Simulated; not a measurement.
# Lu on the Mg site in MgF₂: how the atoms around it move

Lu on the Mg site in MgF₂, a crystal with space group P4₂/mnm: neutral, in a supercell of 72 atoms whose total spin moment was set to 1 μB. The atoms were relaxed with PBEsol.

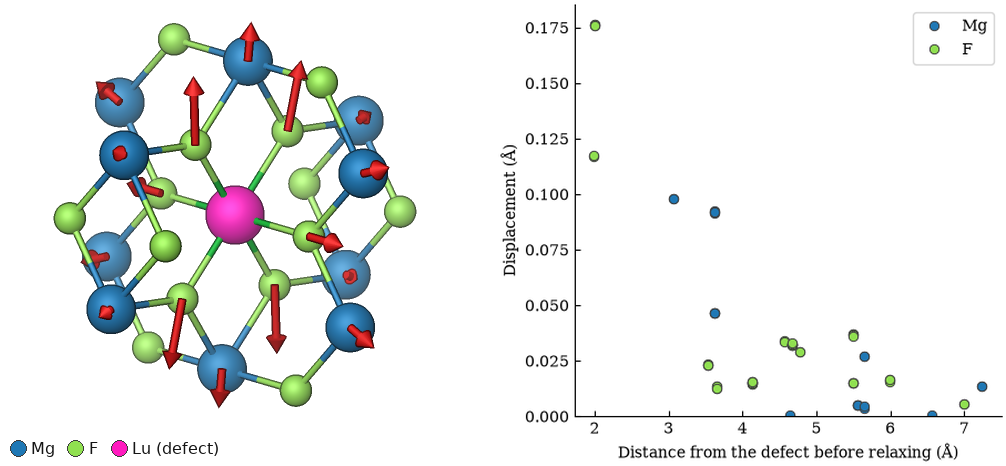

Left: the surroundings of the defect before relaxing, with arrows 8 times as long as the displacements. Right: how far each other atom moves.

The nearest neighbours of the Lu atom are six F. Their distance from it grows from 2.00 to 2.14 Å on average. The largest displacement of another atom is 0.18 Å; beyond 4.6 Å, half the shortest distance between a defect and its periodic image, no atom moves by more than 0.04 Å.

Run time: 3.5 min on 4 threads of Arm Neoverse V1, shared host (relaxation of atoms, PBEsol, spin-polarised, LuMg23F48, 72 atoms, k-mesh 1×1×1, cutoff 420 eV).
